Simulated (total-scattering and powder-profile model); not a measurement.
# Reading crystallite size from peak widths: BaCa₂MgSi₂O₈

BaCa₂MgSi₂O₈, trigonal, space group P3̄m1 (No. 164), with a = 5.498 Å and c = 6.856 Å (computed by DFT). The lines were simulated for Co Kα₁ and Kα₂ radiation with everything equal but the crystallites: large ones, ones of 30 nm and 12 nm, and ones with a microstrain of 0.2 %. The left panel shows the shape that the simulation gives one line, without its neighbours; the right one shows the widths of all lines. All widths are those of the Kα₁ line alone; the Kα₂ line beside it widens the peak that is measured.

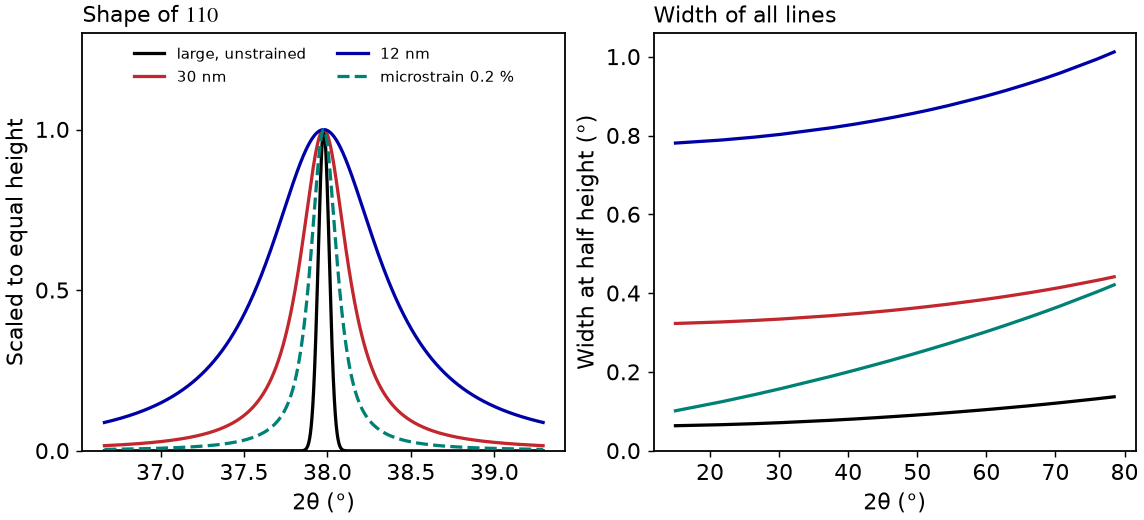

(110) at 38.0° is 0.078° wide for large, unstrained crystallites, which is the instrument's share, and 0.821° for crystallites of 12 nm. Scherrer's formula D = 0.9λ/(β cos θ), with the difference of 0.743° as β, gives 13.1 nm against the 12 nm put in; the two widths don't simply add, since the instrument's part is Gaussian and that of the size Lorentzian. Microstrain, a spread of the lattice constants, broadens lines by 4ε tan θ and so acts most at high angles (0.102° to 0.421° wide over this range at 0.2 %), while the size broadens them by 1/cos θ, nearly evenly at low angles. That difference tells the two apart. The structure is taken as given: this run doesn't tell whether it is the form that the compound takes at room conditions.
